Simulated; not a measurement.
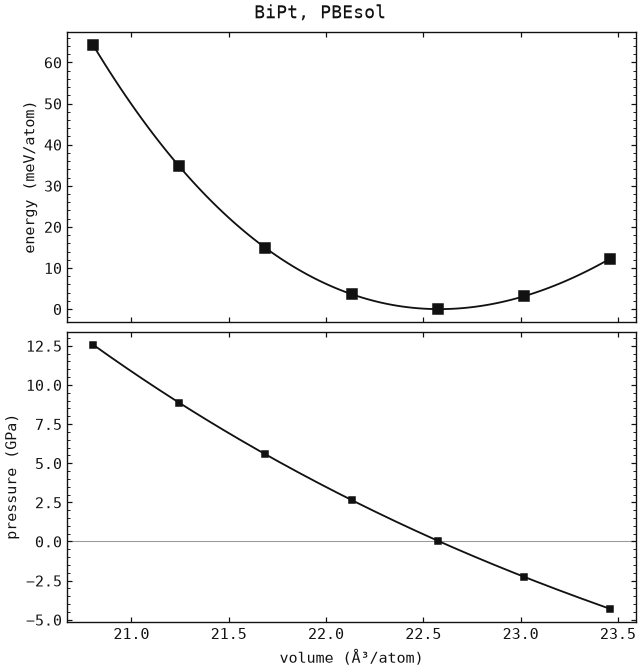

The plot gives the computed energy and pressure against volume for BiPt, space group P6_3/mmc (No. 194).

Cell as given: a = 4.315 Å, b = 4.315 Å, c = 5.490 Å, α = 90.00°, β = 90.00°, γ = 120.00°; 4 atoms.

Calculation: all-electron LAPW DFT, no spin polarisation; energies at scaled volumes of the given cell, shape and fractions fixed, counted from the fit's minimum, third-order Birch-Murnaghan fit. Level: PBEsol.

| setting | value |
| --- | --- |
| k mesh | 7×7×5 |
| occupations | Fermi–Dirac |
| smearing width | 0.05 eV |
| potentials | all electron LAPW, scalar relativistic |
| program settings | basis error eV/atom 0.001 |

What equilibrium volume and bulk modulus follow from the curve?

A third-order Birch–Murnaghan fit gives V0 = 22.58 Å³/atom, B0 = 124 GPa and B′ = 5.1.

Read off the course of the pressure.

It falls from 12.57 GPa at volume 20.80 Å³/atom to −4.30 GPa at 23.46 Å³/atom, and changes sign near 22.58 Å³/atom.

Caveats: spin-orbit coupling left out, heavy elements; shape and atomic fractions are frozen while scaling, which makes layered, chain and framework solids too stiff.

The computed values:

```csv
volume (Å³/atom),energy (meV/atom),pressure (GPa)
20.80,64.23,12.57
21.25,34.74,8.86
21.69,14.90,5.57
22.13,3.65,2.65
22.57,0.00,0.05
23.02,3.12,-2.25
23.46,12.23,-4.30
```

Timing: the PBEsol equation of state behind this (4 atoms in its input) took 2.9 min of wall time on 2 threads of Arm Neoverse V2. The host was shared with other jobs. The program was a development build.
